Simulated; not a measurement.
Run report: SiH3SeO (charge −1), geometry relaxation

The run: geometry relaxation of SiH3SeO, charge −1. Method and program: RKS PBE0-D4/def2-TZVPD.

Figures and captions count atoms from 1; the log counts them from 0 in places.

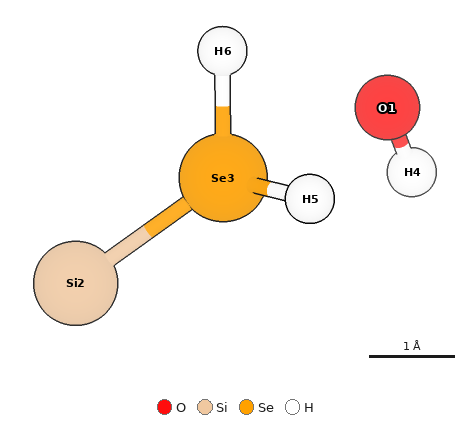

*The structure as given in the input (ball-and-stick view, seen at a tilt; atoms are numbered from 1 in the order of the input).*

Bond lengths as drawn: H–O 0.98 Å, H–Se 1.54 Å and Se–Si 2.19 Å.

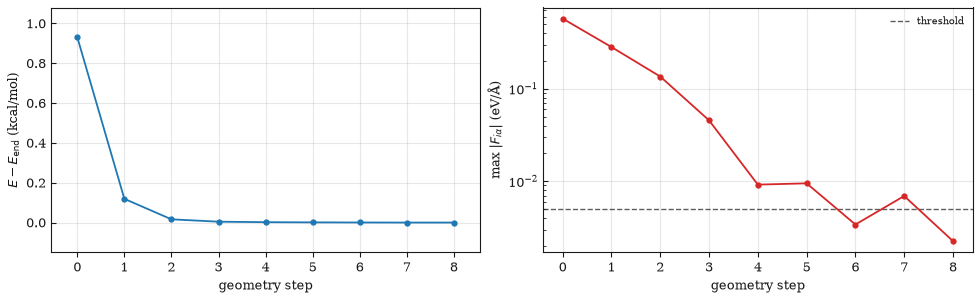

*Progress of the relaxation, step by step (the first geometry is step 0 here and step 1 in the log).*

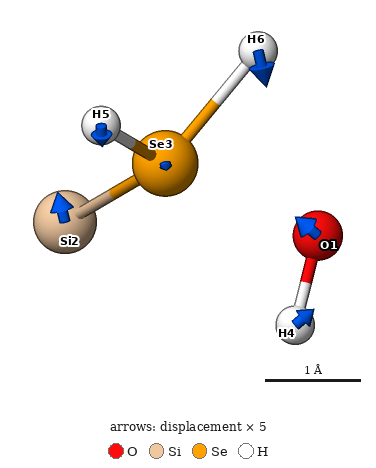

*The starting structure with the displacements as blue arrows, magnified 5 times (ball-and-stick view, seen at a tilt). The two geometries are laid on each other by the best rigid fit.*

Over 8 geometry steps the energy falls by 0.93 kcal/mol. The largest force component goes from 0.57 to 0.0023 eV/Å. H6 moves most after the best rigid fit: 0.083 Å. By element the largest moves are H 0.083 Å, Si 0.068 Å, O 0.067 Å, Se 0.018 Å. Distances before and after: Se3–H5 1.537 → 1.501 Å, Si2–Se3 2.193 → 2.178 Å, O1–H4 0.976 → 0.963 Å. Among the angles that change: H5–Se3–H6 90.2° → 93.0°. (Atoms are counted from 1 in the order of the input.)

The input and output of the run follow.

## Input
```yaml
crystal:
  periodic: [false, false, false]
  atoms:
    - {symbol: O, position_ang: [-1.639340, -0.028556, -0.506170]}
    - {symbol: Si, position_ang: [2.208952, -1.317412, 0.893405]}
    - {symbol: Se, position_ang: [0.569029, 0.016460, 0.309044]}
    - {symbol: H, position_ang: [-1.600852, -0.766368, -1.144400]}
    - {symbol: H, position_ang: [0.652645, 1.098240, -0.779937]}
    - {symbol: H, position_ang: [-0.190191, 0.992922, 1.228657]}
basis:
  gaussian: {orbitals: def2-TZVPD}
total_charge: -1
hamiltonian: {xc: pbe0, dispersion: d4}
relax: {f_tol: 0.005, max_steps: 200}
```

Run as:
```bash
dft run in.yaml --threads 2 --pin off --events-out ev --progress --plain --max-ram 4352MiB
```

## Log
```
Functional definition: PBE0
  name "PBE0"
  cite "Adamo & Barone, J. Chem. Phys. 110, 6158 (1999) doi:10.1063/1.478522"
  cite "Perdew, Burke & Ernzerhof, Phys. Rev. Lett. 77, 3865 (1996) doi:10.1103/PhysRevLett.77.3865"
  parent pbe
  parameter a = 0.25
  parameter kappa = 0.804
  parameter beta = 0.06672455060314922
  exchange = (1 - a)*pbe_x(kappa = kappa, mu = beta*pi^2/3) + a*exact_x
  correlation = pbe_c(beta = beta)
1086 factors; their error is unknown
mean field evaluation 1: about -75303.7083 eV, gradient 4.0e1 eV
mean field evaluation 2: about -75287.7208 eV, gradient 9.0e1 eV
mean field evaluation 4: about -75306.9784 eV, gradient 1.3e1 eV
mean field evaluation 8: about -75307.4103 eV, gradient 1.4e-1 eV
mean field evaluation 16: about -75307.7055 eV, gradient 6.5e-4 eV
mean field -75307.70549133 eV, -2767.5071314102 hartree, gradient 5.0e-5 eV, S^2 0.000000; 0 other end points of the search recorded, 0 dependent functions left out
the calculation of the forces begins
reference -75307.70553695 eV, -2767.5071330867 hartree; 30, 30 occupied and 137, 137 virtual orbitals, 1086 factors
relax step   1: F+E_penalty+E_count = -75307.82924849 eV  Δ(F+E_penalty+E_count) = +0.000e0 eV  max|allowed force component| = 5.710e-1 eV/Å  Δτ_max = 0.0000 Å  (32 SCF iters, accepted)
these checks for a lower state are left out or cut short: starts, cluster_reference, orbital_swaps, neighbouring_geometries, increment
1086 factors; their error is unknown
mean field -75307.73979578 eV, -2767.5083920753 hartree, gradient 2.6e-5 eV, S^2 0.000000; 0 other end points of the search recorded, 0 dependent functions left out
the calculation of the forces begins
reference -75307.73984081 eV, -2767.5083937303 hartree; 30, 30 occupied and 137, 137 virtual orbitals, 1086 factors
relax step   2: F+E_penalty+E_count = -75307.86446157 eV  Δ(F+E_penalty+E_count) = -3.521e-2 eV  max|allowed force component| = 2.817e-1 eV/Å  Δτ_max = 0.0654 Å  (38 SCF iters, accepted)
these checks for a lower state are left out or cut short: starts, cluster_reference, orbital_swaps, neighbouring_geometries, increment
1086 factors; their error is unknown
mean field evaluation 32: about -75307.7442 eV, gradient 2.4e-5 eV
mean field -75307.74417699 eV, -2767.5085530821 hartree, gradient 2.4e-5 eV, S^2 0.000000; 0 other end points of the search recorded, 0 dependent functions left out
the calculation of the forces begins
reference -75307.74422176 eV, -2767.5085547273 hartree; 30, 30 occupied and 137, 137 virtual orbitals, 1086 factors
relax step   3: F+E_penalty+E_count = -75307.86892255 eV  Δ(F+E_penalty+E_count) = -4.461e-3 eV  max|allowed force component| = 1.352e-1 eV/Å  Δτ_max = 0.0208 Å  (38 SCF iters, accepted)
these checks for a lower state are left out or cut short: starts, cluster_reference, orbital_swaps, neighbouring_geometries, increment
1086 factors; their error is unknown
mean field -75307.74472479 eV, -2767.5085732134 hartree, gradient 1.9e-5 eV, S^2 0.000000; 0 other end points of the search recorded, 0 dependent functions left out
the calculation of the forces begins
reference -75307.74476958 eV, -2767.5085748592 hartree; 30, 30 occupied and 137, 137 virtual orbitals, 1086 factors
relax step   4: F+E_penalty+E_count = -75307.86943755 eV  Δ(F+E_penalty+E_count) = -5.150e-4 eV  max|allowed force component| = 4.547e-2 eV/Å  Δτ_max = 0.0052 Å  (38 SCF iters, accepted)
these checks for a lower state are left out or cut short: starts, cluster_reference, orbital_swaps, neighbouring_geometries, increment
1086 factors; their error is unknown
mean field -75307.74489214 eV, -2767.5085793634 hartree, gradient 1.9e-5 eV, S^2 0.000000; 0 other end points of the search recorded, 0 dependent functions left out
the calculation of the forces begins
reference -75307.74493691 eV, -2767.5085810087 hartree; 30, 30 occupied and 137, 137 virtual orbitals, 1086 factors
relax step   5: F+E_penalty+E_count = -75307.86954713 eV  Δ(F+E_penalty+E_count) = -1.096e-4 eV  max|allowed force component| = 9.197e-3 eV/Å  Δτ_max = 0.0054 Å  (38 SCF iters, accepted)
these checks for a lower state are left out or cut short: starts, cluster_reference, orbital_swaps, neighbouring_geometries, increment
1086 factors; their error is unknown
mean field -75307.74501665 eV, -2767.5085839388 hartree, gradient 1.9e-5 eV, S^2 0.000000; 0 other end points of the search recorded, 0 dependent functions left out
the calculation of the forces begins
reference -75307.74506141 eV, -2767.5085855838 hartree; 30, 30 occupied and 137, 137 virtual orbitals, 1086 factors
relax step   6: F+E_penalty+E_count = -75307.86958731 eV  Δ(F+E_penalty+E_count) = -4.018e-5 eV  max|allowed force component| = 9.494e-3 eV/Å  Δτ_max = 0.0069 Å  (37 SCF iters, accepted)
these checks for a lower state are left out or cut short: starts, cluster_reference, orbital_swaps, neighbouring_geometries, increment
1086 factors; their error is unknown
mean field -75307.74514542 eV, -2767.5085886711 hartree, gradient 1.8e-5 eV, S^2 0.000000; 0 other end points of the search recorded, 0 dependent functions left out
the calculation of the forces begins
reference -75307.74519017 eV, -2767.5085903158 hartree; 30, 30 occupied and 137, 137 virtual orbitals, 1086 factors
relax step   7: F+E_penalty+E_count = -75307.86961345 eV  Δ(F+E_penalty+E_count) = -2.614e-5 eV  max|allowed force component| = 3.410e-3 eV/Å  Δτ_max = 0.0079 Å  (38 SCF iters, accepted)
these checks for a lower state are left out or cut short: starts, cluster_reference, orbital_swaps, neighbouring_geometries, increment
1086 factors; their error is unknown
mean field evaluation 64: about -75307.7453 eV, gradient 3.3e-1 eV
mean field -75307.74533472 eV, -2767.5085956279 hartree, gradient 1.8e-5 eV, S^2 0.000000; 0 other end points of the search recorded, 0 dependent functions left out
the calculation of the forces begins
reference -75307.74537946 eV, -2767.5085972719 hartree; 30, 30 occupied and 137, 137 virtual orbitals, 1086 factors
relax step   8: F+E_penalty+E_count = -75307.86962783 eV  Δ(F+E_penalty+E_count) = -1.437e-5 eV  max|allowed force component| = 6.927e-3 eV/Å  Δτ_max = 0.0114 Å  (38 SCF iters, accepted)
these checks for a lower state are left out or cut short: starts, cluster_reference, orbital_swaps, neighbouring_geometries, increment
1086 factors; their error is unknown
mean field -75307.74535054 eV, -2767.5085962092 hartree, gradient 1.8e-5 eV, S^2 0.000000; 0 other end points of the search recorded, 0 dependent functions left out
the calculation of the forces begins
reference -75307.74539528 eV, -2767.5085978535 hartree; 30, 30 occupied and 137, 137 virtual orbitals, 1086 factors
relax step   9: F+E_penalty+E_count = -75307.86962880 eV  Δ(F+E_penalty+E_count) = -9.748e-7 eV  max|allowed force component| = 2.257e-3 eV/Å  Δτ_max = 0.0023 Å  (39 SCF iters, accepted)
1086 factors; their error is unknown
mean field evaluation 96: about -75307.7454 eV, gradient 1.3e-3 eV
mean field -75307.74535054 eV, -2767.5085962092 hartree, gradient 1.8e-5 eV, S^2 0.000000; 1 other end points of the search recorded, 0 dependent functions left out
the calculation of the forces begins
reference -75307.74539528 eV, -2767.5085978535 hartree; 30, 30 occupied and 137, 137 virtual orbitals, 1086 factors
Total energy: -75307.86967354 eV, -2767.5131649953 hartree
Atom 0 at    -1.598863     0.022016    -0.522643 Å, force     0.000788     0.002257     0.002033 eV/Å
Atom 1 at     2.227367    -1.254177     0.908796 Å, force    -0.000424     0.000504    -0.000136 eV/Å
Atom 2 at     0.560581     0.006188     0.296533 Å, force     0.000486    -0.001393    -0.000812 eV/Å
Atom 3 at    -1.635688    -0.737587    -1.113348 Å, force     0.000450    -0.001416    -0.000790 eV/Å
Atom 4 at     0.654958     1.045029    -0.782327 Å, force    -0.000176    -0.000033     0.000322 eV/Å
Atom 5 at    -0.208111     0.913818     1.213589 Å, force    -0.001123     0.000081    -0.000617 eV/Å
Dipole moment:     0.304471     0.413866     0.001617 e Å
```

## Trajectory as extended XYZ (Å, eV, eV/Å), 9 frames, from step=1 to step=9
```
6
Properties=species:S:1:pos:R:3:forces:R:3 step=1 energy=-75307.82925
O    -1.6393   -0.0286   -0.5062    0.1895  -0.4391  -0.3634
Si    2.2090   -1.3174    0.8934   -0.2607   0.2585  -0.0888
Se    0.5690    0.0165    0.3090   -0.1687   0.5710  -0.0298
H    -1.6009   -0.7664   -1.1444   -0.0319   0.4861   0.4283
H     0.6526    1.0982   -0.7799    0.0147  -0.4428   0.3240
H    -0.1902    0.9929    1.2287    0.2571  -0.4337  -0.2704
6
Properties=species:S:1:pos:R:3:forces:R:3 step=2 energy=-75307.86446
O    -1.6071    0.0202   -0.5252    0.0912  -0.2817  -0.1812
Si    2.1978   -1.2748    0.8879    0.0091  -0.0047   0.0080
Se    0.5571    0.0218    0.2999   -0.0985   0.1382  -0.0204
H    -1.5937   -0.7595   -1.1015   -0.0412   0.2754   0.1931
H     0.6565    1.0565   -0.7960   -0.0497  -0.0662   0.1570
H    -0.2104    0.9311    1.2355    0.0891  -0.0610  -0.1565
6
Properties=species:S:1:pos:R:3:forces:R:3 step=3 energy=-75307.86892
O    -1.5886    0.0194   -0.5271   -0.0068  -0.1352  -0.0943
Si    2.2021   -1.2709    0.8924    0.0332  -0.0211   0.0156
Se    0.5588    0.0177    0.2990   -0.0255  -0.0176  -0.0178
H    -1.6136   -0.7568   -1.1020    0.0022   0.1349   0.1005
H     0.6472    1.0573   -0.7774    0.0196   0.0264  -0.0380
H    -0.2057    0.9285    1.2156   -0.0227   0.0127   0.0340
6
Properties=species:S:1:pos:R:3:forces:R:3 step=4 energy=-75307.86944
O    -1.5900    0.0182   -0.5255   -0.0025  -0.0431  -0.0311
Si    2.2044   -1.2696    0.8946    0.0154  -0.0066   0.0069
Se    0.5586    0.0171    0.2972   -0.0159  -0.0064  -0.0064
H    -1.6161   -0.7541   -1.1021    0.0007   0.0455   0.0350
H     0.6513    1.0578   -0.7804    0.0062   0.0091  -0.0063
H    -0.2080    0.9259    1.2168   -0.0040   0.0015   0.0020
6
Properties=species:S:1:pos:R:3:forces:R:3 step=5 energy=-75307.86955
O    -1.5912    0.0191   -0.5245   -0.0010   0.0075   0.0045
Si    2.2083   -1.2670    0.8973    0.0062  -0.0013   0.0023
Se    0.5582    0.0145    0.2954   -0.0092   0.0065  -0.0006
H    -1.6192   -0.7512   -1.1016   -0.0031  -0.0078  -0.0064
H     0.6541    1.0574   -0.7809    0.0026  -0.0015   0.0027
H    -0.2100    0.9225    1.2149    0.0044  -0.0034  -0.0026
6
Properties=species:S:1:pos:R:3:forces:R:3 step=6 energy=-75307.86959
O    -1.5920    0.0228   -0.5288   -0.0036  -0.0003  -0.0007
Si    2.2132   -1.2628    0.8996    0.0039  -0.0036   0.0020
Se    0.5573    0.0115    0.2944    0.0013   0.0095  -0.0009
H    -1.6259   -0.7515   -1.1003   -0.0015   0.0001  -0.0009
H     0.6570    1.0564   -0.7795   -0.0011  -0.0032   0.0034
H    -0.2094    0.9189    1.2151    0.0010  -0.0025  -0.0029
6
Properties=species:S:1:pos:R:3:forces:R:3 step=7 energy=-75307.86961
O    -1.5949    0.0217   -0.5256   -0.0007   0.0020   0.0003
Si    2.2179   -1.2602    0.9029    0.0007   0.0001   0.0003
Se    0.5586    0.0102    0.2951    0.0034  -0.0030   0.0018
H    -1.6289   -0.7463   -1.1055   -0.0009  -0.0009  -0.0011
H     0.6565    1.0525   -0.7805   -0.0013   0.0011  -0.0008
H    -0.2089    0.9174    1.2143   -0.0012   0.0007  -0.0005
6
Properties=species:S:1:pos:R:3:forces:R:3 step=8 energy=-75307.86963
O    -1.5984    0.0227   -0.5230    0.0013  -0.0069  -0.0046
Si    2.2265   -1.2549    0.9081   -0.0008   0.0008  -0.0002
Se    0.5604    0.0066    0.2962    0.0000  -0.0017   0.0006
H    -1.6344   -0.7386   -1.1118   -0.0011   0.0061   0.0040
H     0.6551    1.0458   -0.7821    0.0006   0.0009  -0.0013
H    -0.2089    0.9138    1.2132    0.0001   0.0008   0.0016
6
Properties=species:S:1:pos:R:3:forces:R:3 step=9 energy=-75307.86963
O    -1.5989    0.0220   -0.5226    0.0008   0.0023   0.0020
Si    2.2274   -1.2542    0.9088   -0.0004   0.0005  -0.0001
Se    0.5606    0.0062    0.2965    0.0005  -0.0014  -0.0008
H    -1.6357   -0.7376   -1.1133    0.0004  -0.0014  -0.0008
H     0.6550    1.0450   -0.7823   -0.0002   0.0000   0.0003
H    -0.2081    0.9138    1.2136   -0.0011   0.0001  -0.0006
```

## Summary

```tsv
quantity	value
outcome	converged
total energy	−75307.8697 eV
mean-field energy	−75307.7454 eV
dispersion energy	−0.1243 eV
SCF solution under orbital rotations	stable
largest force (length of the vector) at the end	0.003 eV/Å
hardware	2 threads of Intel Xeon, 31 GiB of memory available, shared host
wall time	31 s (CPU time 58 s)
peak memory	0.42 GiB
```
